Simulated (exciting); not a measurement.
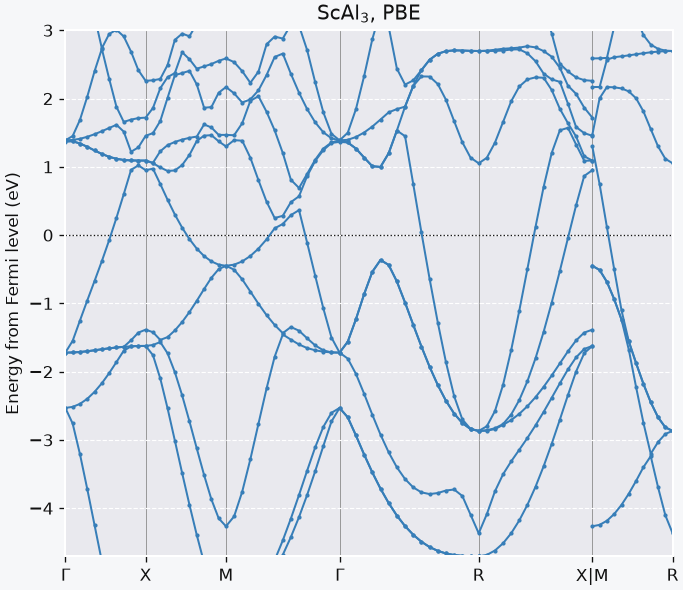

Band structure. Energies are counted from the Fermi level.

Structure: ScAl₃, space group Pm-3m (No. 221), 4 atoms in the cell; cubic a = 4.088 Å.

exciting sodium; PBE, all-electron LAPW+lo, shipped species files, valence relativity iora*, no spin polarisation, no spin-orbit coupling, 7×7×7 k mesh, Fermi-Dirac smearing of 0.05 eV.

**Is there a gap at the Fermi level?**

A metal: 2 bands cross the Fermi level along this path.

**Which levels at Γ lie nearest to the Fermi level?**

At Γ the nearest levels lie 1.72 eV below and 1.37 eV above the Fermi level.

The cell is a database's computed one. Bands are joined in order of energy, so crossings between the computed points show as kinks or gaps.

Timing: the PBE band structure behind this (4 atoms in its input) took 6.2 min of wall time on one thread of Arm Neoverse V2. The command was `OMP_NUM_THREADS=1 exciting_smp`. The host was shared, so the time is rough.
